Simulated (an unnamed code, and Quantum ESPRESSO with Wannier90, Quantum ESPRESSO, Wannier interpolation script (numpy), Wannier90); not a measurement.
## ZnPt in the unnamed code and in Quantum ESPRESSO with Wannier90

The same cell of ZnPt goes through two programs. Which numbers are robust?

Program: unnamed code, and Quantum ESPRESSO with Wannier90. Level of theory: PBE, plane waves, spinors with spin–orbit coupling; Wannier interpolation. Results are calculated unless marked as measured.

## (1) Set-up

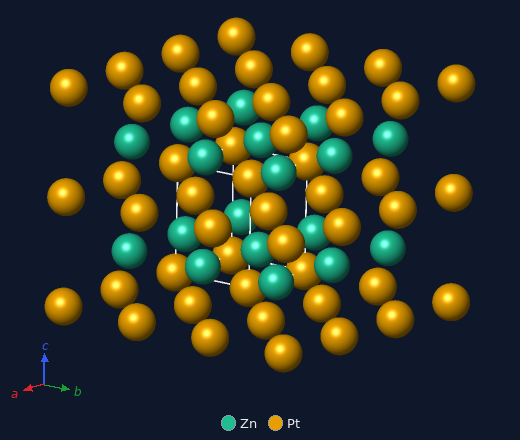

The starting structure, seen from a free direction (zinc teal, platinum orange). 3×3×2 cells are drawn. Some periodic images of atoms are drawn too.

The cell is taken from the Crystallography Open Database. 

## (2) SCF on spinors, the unnamed code

Without spin–orbit coupling the spin Hall conductivity of a non-magnetic crystal vanishes, so the run uses two-component states. It also sets the energy scale for the windows of the Wannier step. A path through the zone is solved too, as a test for the model.

input.yaml

```yaml
crystal:
  lattice:
    - [2.864, 0.0, 0.0]
    - [0.0, 2.864, 0.0]
    - [0.0, 0.0, 3.51]
  atoms:
    - { symbol: Zn, position: [0.5, 0.5, 0.5] }
    - { symbol: Pt, position: [0.0, 0.0, 0.0] }
kpoints:
  mp_grid: { grid: [7, 7, 6] }
  band_path:
    path:
      - [0.0, 0.0, 0.0]
      - [0.0, 0.5, 0.0]
      - [0.5, 0.5, 0.0]
      - [0.0, 0.0, 0.0]
      - [0.0, 0.0, 0.5]
      - [0.0, 0.5, 0.5]
    npoints: 15
scf:
  occupations: { method: fermi_dirac, width: 0.05 }
  n_extra_bands: 16
  max_iter: 120
hamiltonian:
  xc: pbe
magnetization:
  noncollinear: true
  spin_orbit: true
output:
  write_bands: true
  eigenvalues: true
checkpoint:
  write: ck
```

The run is started by

```console
> dft run input.yaml --threads 2 --pin off --max-ram 6144MiB --backend cpu --events-out ev --progress --plain --runs-dir out
```

Numbers of over 12 decimals in the logs are rounded to 6 here.

The log of the run:

```text
scf.n_extra_bands = 16 over 30 filled bands (N_el = 30.0): the run solves 46 bands
Engine: dft, x86_64-unknown-linux-gnu
Pseudopotentials: kind: paw_fr
Pseudopotential: Zn, paw_fr, valence charge 12, recommended cutoff 420 eV (normal), Zn.paw#standard-fr
Pseudopotential: Pt, paw_fr, valence charge 18, recommended cutoff 420 eV (normal), Pt.paw#standard-fr
Functional definition: PBE
[...]
k-point 0: bands = [... 26 lower, 16.5011, 16.5011, 17.3298, 17.3298, 20.2988, 20.2988, 25.9590, 25.9590, ... 12 higher]
  k-point 1: bands = [... 26 lower, 16.3200, 16.3200, 17.2430, 17.2430, 18.7247, 18.7247, 26.6332, 26.6332, ... 12 higher]
  k-point 2: bands = [... 26 lower, 15.9391, 15.9391, 16.8823, 16.8823, 17.1343, 17.1343, 28.6079, 28.6079, ... 12 higher]
  k-point 39: bands = [... 26 lower, 17.6040, 17.6040, 20.7907, 20.7907, 21.0163, 21.0163, 22.3434, 22.3434, ... 12 higher]
[key lines of the parts left out:]
SCF converged after 8 iterations
Magnetization: |M| = 0.0000 μB,  M = (+0.0000, +0.0000, +0.0000) μB
Free energy (F): -15877.791695 eV
Fermi energy:    18.115417 eV
```

It took 14 s on 2 threads of Intel Xeon at 2.70GHz, shared host; peak memory 0.49 GiB; 26 s of CPU time.

This step gave:

```
Fermi energy : 18.12 eV
```

The run, held to time reversal, converged; its Fermi energy lies at 18.12 eV on this program's zero.

## (3) Wannier functions

The dense sums are done on a tight-binding model made from this coarse mesh. The frozen window covers the Fermi energy, where the model has to be best; the outer window reaches high to give the trial orbitals states to project on.

Trial orbitals: Zn 4s, Zn 4p, Zn 3d, Pt 6s, Pt 6p and Pt 5d (36 spinor functions). The windows are counted from the Fermi energy of the run before: outer to 42.0 eV above it, frozen to 3.0 eV.

input.yaml, the sections that differ from step 2:

```yaml
kpoints:
  mp_grid: { grid: [7, 7, 6] }
checkpoint:
  read: ck
output:
  wannier:
    kmesh: [5, 5, 4]
    projections:
      - { species: Zn, l: s, shell: 4 }
      - { species: Zn, l: p, shell: 4 }
      - { species: Zn, l: d, shell: 3 }
      - { species: Pt, l: s, shell: 6 }
      - { species: Pt, l: p, shell: 6 }
      - { species: Pt, l: d, shell: 5 }
    seedname: w
    disentanglement: { window: [7.44, 60.16], frozen_window: [7.44, 21.12] }
# crystal, scf, hamiltonian, magnetization: as in step 2
```

The log of the run:

```text
Zn: the file doesn't list 4p, so it is added from the neutral free atom; the dataset's partial waves leave at most 2.0e-4 of an orbital's norm unspanned inside its sphere
Pt: the file doesn't list 6p, so it is added from the neutral free atom; the dataset's partial waves leave at most 1.5e-2 of an orbital's norm unspanned inside its sphere
[...]
Crystal: 2 atoms, lattice volume = 28.791 Å³
[...]
k-point 0: bands = [... 26 lower, 16.5012, 16.5012, 17.3298, 17.3298, 20.2988, 20.2988, 25.9590, 25.9590, ... 12 higher]
  k-point 1: bands = [... 26 lower, 16.3200, 16.3200, 17.2431, 17.2431, 18.7247, 18.7247, 26.6332, 26.6332, ... 12 higher]
  k-point 2: bands = [... 26 lower, 15.9391, 15.9391, 16.8824, 16.8824, 17.1344, 17.1344, 28.6079, 28.6079, ... 12 higher]
  k-point 39: bands = [... 26 lower, 17.6041, 17.6041, 20.7907, 20.7907, 21.0162, 21.0162, 22.3434, 22.3434, ... 12 higher]
[key lines of the parts left out:]
SCF converged after 3 iterations
Magnetization: |M| = 0.0000 μB,  M = (+0.0000, +0.0000, +0.0000) μB
Free energy (F): -15877.791695 eV
Fermi energy:    18.115440 eV
```

Wall time 30 s (2 threads); peak memory 0.79 GiB; 53 s of CPU time.

The run wrote the overlaps, projections and energies for the next step.

## (4) Sums over the zone

The spin Berry curvature peaks sharply where spin–orbit coupling splits states near the Fermi energy, so the sum is repeated on finer meshes, and a temperature smooths the occupation step.

A script picks the subspace from the projections, lowers the spread by a short descent, and takes spin and orbital operators from the orthonormalised projections. Pairs of states closer than 0.02 eV are damped in the spin and orbital sums (the key broadening serves the optics alone). Meshes are rounded to multiples of the Wannier mesh, and the results are averaged over the point group, which imposes its zeros and equalities. The tops of the windows are set anew from the energies on the Wannier mesh. The key l_leaves_out drops the listed p shells from the orbital operator. 

berry.in

```
seed = w
model = projections
fermi_energy = 18.11542
temperature = 100
threads = 2
electrons = 22
meshes = 20 20 16  40 40 32  65 65 52
reduce_mesh = true
outer_window = 7.44 58.67
frozen_window = 7.44 21.12
subspace_iterations = 15
spread_steps = 150
start = atomic
l_leaves_out = 2 5  # p shells of the metals
broadening = 0.2
bands_file = bands.tsv
path = 0 0 0  0 0.5 0  0.5 0.5 0  0 0 0  0 0 0.5  0 0.5 0.5
check_window = 1.5
```

The run is started by

```console
> python berry.py berry.in
```

The log of the run:

```text
Wannier interpolation of Berry-phase quantities

 bands 80, functions 36, k-points 100 (5 5 4), neighbours 6
 states in the outer window: 64 to 70; frozen: 22 to 24
 subspace: Omega_I = 22.9028 A^2 after 15 iterations; least singular value of the projections 8.77e-02; spread descent 59 steps; share on the trial orbitals 0.9908
 total spread 37.4719 A^2
   n      centre (A)                     spread (A^2)
   1    1.4316    1.4321    1.7550     1.2949
   2    1.4325    1.4320    1.7550     1.2949
   3    1.4320    1.4320    1.7550     1.4993
   4    1.4320    1.4320    1.7550     1.4993
   5    1.4324    1.4320    1.7550     1.4647
   6    1.4315    1.4320    1.7550     1.4647
[...]
sums are averaged over 32 operations of the point group (16 with time reversal)
 Fermi level of the model for 22 electrons at 100 K: 17.9764 eV (-139 meV from the typed one)

 bands on the path within 1.5 eV of the Fermi level: miss against the run's own, r.m.s. 20.2 meV, largest 55 meV (434 levels)
 model ready after 29 s

 anomalous Hall conductivity at the Fermi level (S/cm)
   mesh            T = 0: yz          zx          xy    |  T: yz          zx          xy       seconds   points summed
   20   20   16          0.0         0.0         0.0  |         0.0         0.0         0.0      18.3      6400
   40   40   32          0.0         0.0         0.0  |         0.0         0.0         0.0      21.4      7500
   65   65   52          0.0         0.0         0.0  |         0.0         0.0         0.0      54.0     19600
 mesh 20 20 16: spin Hall z:xy x:yz y:zx     304.8     526.8     462.4; orbital     796.4     546.3    1299.0; Nernst   0.000   0.000   0.000
 mesh 40 40 32: spin Hall z:xy x:yz y:zx     300.0     536.6     466.7; orbital     800.2     541.2    1326.9; Nernst   0.000   0.000   0.000
 mesh 65 65 52: spin Hall z:xy x:yz y:zx     288.3     528.2     458.6; orbital     797.9     545.2    1325.6; Nernst   0.000   0.000   0.000
 largest part removed by the averaging on the shifted mesh 20 20 16 (noise of model and mesh): ahc 0, shc 4, ohc 18

 at the Fermi level, T = 100 K: states below 22.001, density of states 0.524 /eV a cell
[...]
plasma energies xx yy zz (eV):    7.174    7.174    8.552
[...]
spin Hall conductivity ((hbar/e) S/cm); rows current, columns field
   x         0.0        0.0        0.0
             0.0        0.0      528.2
             0.0     -458.6        0.0
   y         0.0        0.0     -528.2
             0.0        0.0        0.0
           458.6        0.0        0.0
   z         0.0      288.3        0.0
          -288.3        0.0        0.0
             0.0        0.0        0.0
 orbital (atom-centred) Hall conductivity ((hbar/e) S/cm); rows current, columns field
   x         0.0        0.0        0.0
             0.0        0.0      545.2
             0.0    -1325.6        0.0
   y         0.0        0.0     -545.2
             0.0        0.0        0.0
          1325.6        0.0        0.0
   z         0.0      797.9        0.0
          -797.9        0.0        0.0
             0.0        0.0        0.0
[...]
done after 123 s
```

The job ended after 2.1 min (2 threads; peak memory 0.43 GiB; 3.7 min of CPU time).

Counting electrons on the dense mesh moves the Fermi energy by -139 meV from the typed one; the mesh and smearing of the self-consistent run and the miss of the model all enter. All sums of the script use the moved value.

The model follows the run's bands within 1.5 eV of the Fermi energy to 20 meV r.m.s. and 55 meV at worst, inside the 50 and 400 meV that were set as limits.

On the meshes from coarse to fine the spin Hall component z:xy at 100 K reads 305, 300 and 288 (hbar/e) S/cm. The last step changes it by about 4 %.

T = 100 K, mesh [65, 65, 52]. Table of spin Hall conductivity by shift of the Fermi energy, zero at the neutral filling; values in (hbar/e) S/cm:

```tsv
shift of the Fermi energy (eV)	z:xy	x:yz	y:zx
-1.50	-32.6	909	1302
-1.25	138	1330	1425
-1.00	485	1190	1277
-0.75	401	859	865
-0.50	350	670	644
-0.25	306	569	524
0.00	288	528	459
0.25	264	502	446
0.50	166	432	409
0.75	102	378	378
1.00	52.7	330	349
1.25	30.9	296	326
1.50	15.7	272	311
```

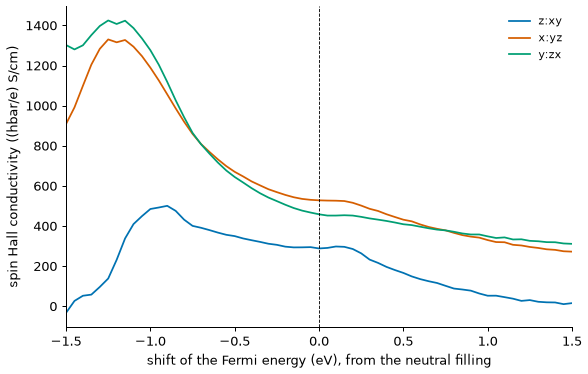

Spin Hall conductivity, plotted against shift of the Fermi energy.

## (5) The state with spin–orbit coupling, Quantum ESPRESSO

The second program starts from the same cell.

scf.in

```
&control
  calculation = 'scf', prefix = 'w', outdir = './tmp', pseudo_dir = './pseudo'
/
&system
  ibrav = 0, nat = 2, ntyp = 2
  ecutwfc = 71
  occupations = 'smearing', smearing = 'fd', degauss = 0.003675
  nbnd = 55
  noncolin = .true., lspinorb = .true.
/
&electrons
  conv_thr = 1e-09, mixing_beta = 0.4, mixing_mode = 'plain', electron_maxstep = 100
/
CELL_PARAMETERS angstrom
 2.86400000 0.00000000 0.00000000
 0.00000000 2.86400000 0.00000000
 0.00000000 0.00000000 3.51000000
ATOMIC_SPECIES
 Zn 1.0 Zn.upf
 Pt 1.0 Pt.upf
ATOMIC_POSITIONS crystal
 Zn 0.50000000 0.50000000 0.50000000
 Pt 0.00000000 0.00000000 0.00000000
K_POINTS automatic
 7 7 6 0 0 0
```

The run is started by

```console
> OMP_NUM_THREADS=1 mpirun -n 2 pw.x -nk 2 -in scf.in > scf.out
```

The log of the run:

```text
[excerpt: banner, timings and solver notes left out]
Program PWSCF v.7.5 starts
     bravais-lattice index     =            0
     lattice parameter (alat)  =       5.4122  a.u.
     unit-cell volume          =     194.2897 (a.u.)^3
     number of atoms/cell      =            2
     number of atomic types    =            2
     number of electrons       =        38.00
     number of Kohn-Sham states=           55
[...]
Called by electrons:
     Called by c_bands:
     Called by *egterg:
     Called by h_psi:
     General routines
     Parallel routines
=------------------------------------------------------------------------------=
   JOB DONE.
=------------------------------------------------------------------------------=
=------------------------------------------------------------------------------=
   JOB DONE.
=------------------------------------------------------------------------------=
[key lines of the parts left out:]
!    total energy              =    -679.73457222 Ry
the Fermi energy is    20.2791 ev
convergence has been achieved in  10 iterations
```

Numbers from this step:

- Fermi energy: 20.28 eV

The run, held to time reversal, converged; its Fermi energy lies at 20.28 eV on this program's zero.

## (6) Non-self-consistent run

This interface needs every point of a uniform mesh, without symmetry, and many empty states for the outer window.

nscf.in

```
&control
  calculation = 'nscf', prefix = 'w', outdir = './tmp', pseudo_dir = './pseudo', verbosity = 'low'
/
&system
  ibrav = 0, nat = 2, ntyp = 2
  ecutwfc = 71
  occupations = 'smearing', smearing = 'fd', degauss = 0.003675
  nbnd = 90
  noncolin = .true., lspinorb = .true.
  nosym = .true., noinv = .true.
/
&electrons
  conv_thr = 1e-09, mixing_beta = 0.4, mixing_mode = 'plain', electron_maxstep = 100, diago_full_acc = .true.
/
CELL_PARAMETERS angstrom
 2.86400000 0.00000000 0.00000000
 0.00000000 2.86400000 0.00000000
 0.00000000 0.00000000 3.51000000
ATOMIC_SPECIES
 Zn 1.0 Zn.upf
 Pt 1.0 Pt.upf
ATOMIC_POSITIONS crystal
 Zn 0.50000000 0.50000000 0.50000000
 Pt 0.00000000 0.00000000 0.00000000
K_POINTS crystal
100
 0.0000000000 0.0000000000 0.0000000000 0.01000000
 0.0000000000 0.0000000000 0.2500000000 0.01000000
 0.0000000000 0.0000000000 0.5000000000 0.01000000
 ... (the rest of the uniform mesh)
```

The run is started by

```console
> OMP_NUM_THREADS=1 mpirun -n 2 pw.x -nk 2 -in nscf.in > nscf.out
```

The log of the run:

```text
[excerpt: banner, timings and solver notes left out]
[banner, memory and clock lines left out]
     bravais-lattice index     =            0
     lattice parameter (alat)  =       5.4122  a.u.
     unit-cell volume          =     194.2897 (a.u.)^3
     number of atoms/cell      =            2
     number of atomic types    =            2
     number of electrons       =        38.00
     number of Kohn-Sham states=           90
     kinetic-energy cutoff     =      71.0000  Ry
     charge density cutoff     =     284.0000  Ry
[...]
Check: negative core charge=   -0.000003
     The potential is recalculated from file :
     ./tmp/w.save/charge-density
     Starting wfcs are   40 randomized atomic wfcs +   50 random wfcs
     Band Structure Calculation
     End of band structure calculation
     Number of k-points >= 100: set verbosity='high' to print the bands.
     the Fermi energy is    20.1230 ev
     (compare with:    20.2791 eV, computed in scf)
     XML data file, pseudopotentials, collected wavefunctions
```

## (7) Overlaps, projections and spin matrices

Overlaps between neighbouring points give spreads and the position operator; the spin matrices serve the spin current.

pw2wan.in

```
&inputpp
  outdir = './tmp', prefix = 'w', seedname = 'w'
  write_mmn = .true., write_amn = .true., write_spn = .true., spn_formatted = .true.
/
```

The run is started by

```console
> OMP_NUM_THREADS=1 mpirun -n 2 pw2wannier90.x -in pw2wan.in > pw2wannier90.out
```

The log of the run:

```text
[excerpt: banner, timings and solver notes left out]
[banner, memory and clock lines left out]
     Reading nscf_save data
     ./tmp/w.save/
     IMPORTANT: XC functional enforced from input :
     Exchange-correlation= PBE
                           (   1   4   3   4   0   0   0)
     Any further DFT definition will be discarded
     Please, verify this is what you really want
     Check: negative core charge=   -0.000003
     Reading collected, re-writing distributed wavefunctions
      Spin CASE ( non-collinear )
  Wannier mode is: standalone
  -----------------
[...]
0.500000    0.500000    0.612779  0  1  1    1.000000
[... cut ...]
  *** Compute  A projections
  Number of local k points =      100
  AMN calculated
  ---------------
  *** Compute  M
  ---------------
  Number of local k points =      100
  MMN calculated
  ------------------
  *** Compute  Spin
  ------------------
  Number of local k points =      100
  SPIN calculated
  *** Orbital terms are not computed
  *** SHC terms are not computed
  ----------------
  *** Write bands
  ----------------
  *** Plot info is not printed
  *** Parity info is not printed
  ------------
  *** Stop pp
  ------------
     Internal routines:
     Internal routines:
```

## (8) Wannier90

The subspace is chosen for smoothness across the zone with the frozen states kept; with no localisation steps the functions are the projections of the trial orbitals on that subspace.

w.win

```
num_wann = 36
num_bands = 74
exclude_bands = 1-16
dis_win_max = 62.5
dis_froz_max = 23.28
dis_num_iter = 40
dis_conv_tol = 1e-7
dis_mix_ratio = 0.8
num_iter = 0
conv_tol = 1e-6
conv_window = 4
num_print_cycles = 50
guiding_centres = true
spinors = true
spn_formatted = true
write_u_matrices = true
begin projections
f=0.500000,0.500000,0.500000:s;p;d
f=0.000000,0.000000,0.000000:s;p;d
end projections
begin unit_cell_cart
ang
 2.86400000 0.00000000 0.00000000
 0.00000000 2.86400000 0.00000000
 0.00000000 0.00000000 3.51000000
end unit_cell_cart
begin atoms_frac
Zn 0.50000000 0.50000000 0.50000000
Pt 0.00000000 0.00000000 0.00000000
end atoms_frac
mp_grid = 5 5 4
begin kpoints
 0.0000000000 0.0000000000 0.0000000000
 0.0000000000 0.0000000000 0.2500000000
 0.0000000000 0.0000000000 0.5000000000
 ... (the rest of the uniform mesh)
end kpoints
```

The run is started by

```console
> OMP_NUM_THREADS=1 mpirun -n 2 wannier90.x w > wannier90.out
```

The log of the run:

```text
[excerpt: banners, tables of k-points and intermediate centres left out]
                                    SYSTEM
                                    ------
                              Lattice Vectors (Ang)
                    a_1     2.864000   0.000000   0.000000
                    a_2     0.000000   2.864000   0.000000
                    a_3     0.000000   0.000000   3.510000
                   Unit Cell Volume:      28.79076  (Ang^3)
                        Reciprocal-Space Vectors (Ang^-1)
                    b_1     2.193850   0.000000   0.000000
[...]
 All done: wannier90 exiting
```

Wannier90's subspace iteration was stopped at its cap, which is common practice; the check of the interpolation is the first test of the model.

This step gave:

| Item | Value |
| --- | --- |
| gauge-invariant spread | 22.89 Å² |
| diagonal spread | 3.93e-4 Å² |
| off-diagonal spread | 18.71 Å² |
| total spread | 41.60 Å² |

Interpolated by postw90 (geninterp) along a path through the zone, the model misses the run's bands near the Fermi energy by 18 meV r.m.s. (56 meV at most).

(Continued in part 2 of 2.)

[Logs and program files are shortened in this print: banners, set-up blocks, solver, clock and traceback lines can be left out without a mark of their own.]

[Logs are printed without paths, hosts, clocks, repeated set-up lines and the standing remarks that a program may print on its own settings, such as how far it seeks lower states.]

[Hosts, paths, dates, database ids (printed as entryN), source tags and the programs' standing remarks are cut or masked in the printed files.]

[Where a cell is said to come from a database of computed structures, the database is the Materials Project.]

[Lattice constants of own cells that a recipe calls measured were typed without a cited source.]
